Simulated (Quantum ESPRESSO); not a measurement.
# Phonon dispersion of BAs

BAs (space group F4̄3m, No. 216); a = 4.748 Å. Frequencies computed with LDA in Quantum ESPRESSO by linear response on a 4 × 4 × 4 mesh of wavevectors (a plane-wave cutoff of 544 eV and 8 × 8 × 8 k-points), at the computed lattice constants. The density of states beside it is slightly smoothed.

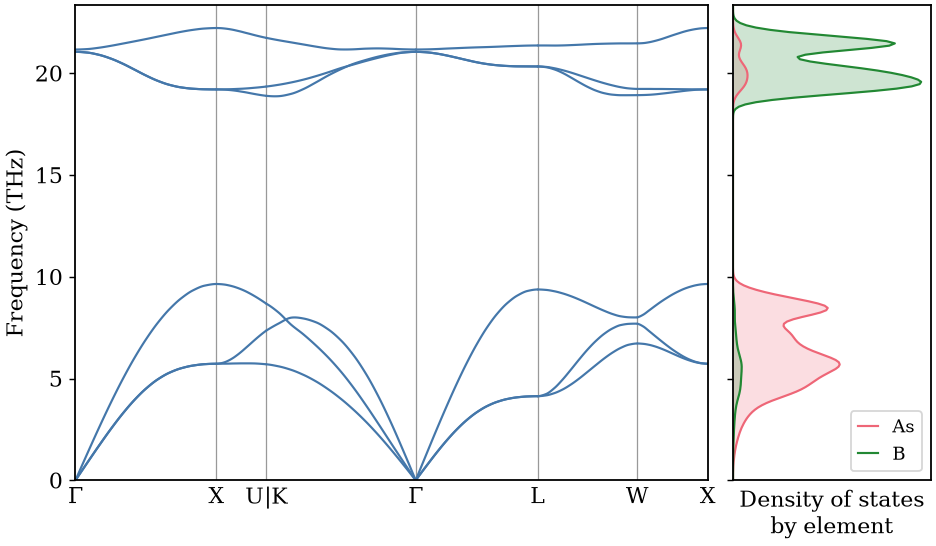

The top of the dispersion is 22.22 THz, reached at X. A gap from 9.64 to 18.87 THz parts the acoustic from the optical branches. Under the gap As carries about 95 % of the kinetic energy, over it B carries about 95 %. At 300 K the thermal energy kT corresponds to 6.25 THz; the harmonic heat capacity then reaches 68 % of the classical 3R per mole of atoms.

Measured cost of this study's runs, whether or not they are used above (LDA, BAs, 2 atoms, k-mesh 8×8×8, cutoff 40 Ry), on shared hosts:

| program | run | q-mesh | hardware | wall time |
| --- | --- | --- | --- | --- |
| Quantum ESPRESSO's pw.x | SCF | – | 2 MPI ranks of Arm Neoverse N1 | 4.8 s |
| Quantum ESPRESSO's ph.x | phonons by linear response | 4×4×4 | 2 MPI ranks of Arm Neoverse N1 | 20 min |
| Quantum ESPRESSO's matdyn.x | phonon dispersion | 4×4×4 | 1 thread of Arm Neoverse N1 | 0.51 s |

Each time is that of one step. Some steps read the files of earlier runs, which need not all be listed here.

[This study's Quantum ESPRESSO runs used version 7.5.]
